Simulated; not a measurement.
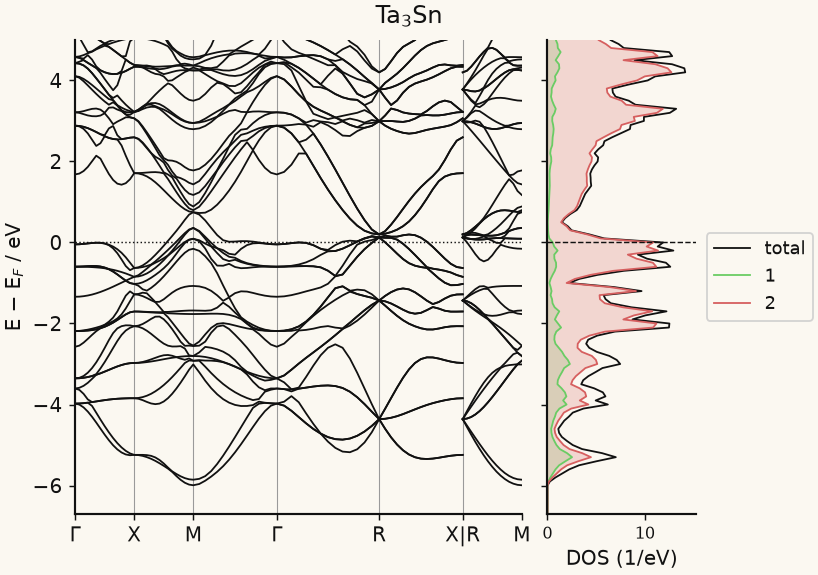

Band structure and density of states. Energies are counted from the Fermi level. The partial curves are projected on Löwdin-orthogonalised atomic shells.

The material is Ta₃Sn, space group Pm-3n, 8 atoms in the cell.

Computed with an electronic-structure code: DFT PBE, scalar-relativistic, plane waves, PAW, no spin polarisation, 8×8×8 k mesh, 420 eV cutoff, Gaussian smearing of 0.1 eV.

### Assign each number in the legend. The candidates: Sn, Ta.

1 is Sn; 2 is Ta.

### Is there a gap at the Fermi level?

A metal: 6 bands cross the Fermi level along this path.

Spin-orbit coupling is left out, which matters for Ta.

Run time: the PBE single point behind this (8 atoms in its input) needed 92 s of wall time on one thread of AMD EPYC 9R45 (Zen 5), with a peak memory of 0.82 GiB. The host was shared with other jobs. The program was a development build.
